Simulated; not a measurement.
# Where the states of Al lie

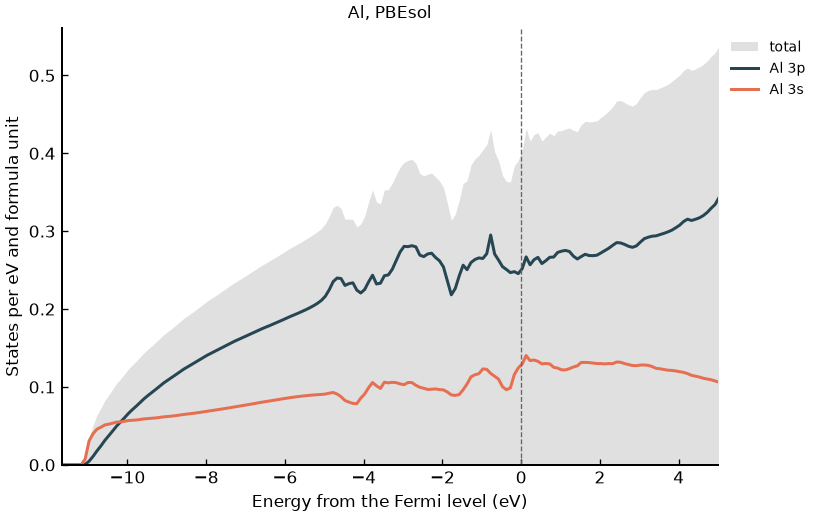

Aluminum (Al) (space group Fm3̄m, No. 225); a = 4.050 Å. A PBEsol calculation by the program (a plane-wave cutoff of 420 eV and 16 × 16 × 16 k-points); the density of states was taken on 24 × 24 × 24 k-points. Zero is the Fermi level.

At the Fermi level lie 0.40 states per eV and formula unit, mostly Al 3p (63 %) with Al 3s (32 %). From the Fermi level filled states run without a break down to −11.1 eV; the lowest 1 eV of this range is a mix of Al 3s (60 %) and Al 3p (40 %).

The run (SCF, fields at the nuclei and DOS, PBEsol, Al, 1 atom, k-mesh 16×16×16, cutoff 420 eV, dense mesh 24×24×24) took 2.4 s on 2 threads of Arm Neoverse V2, shared host.
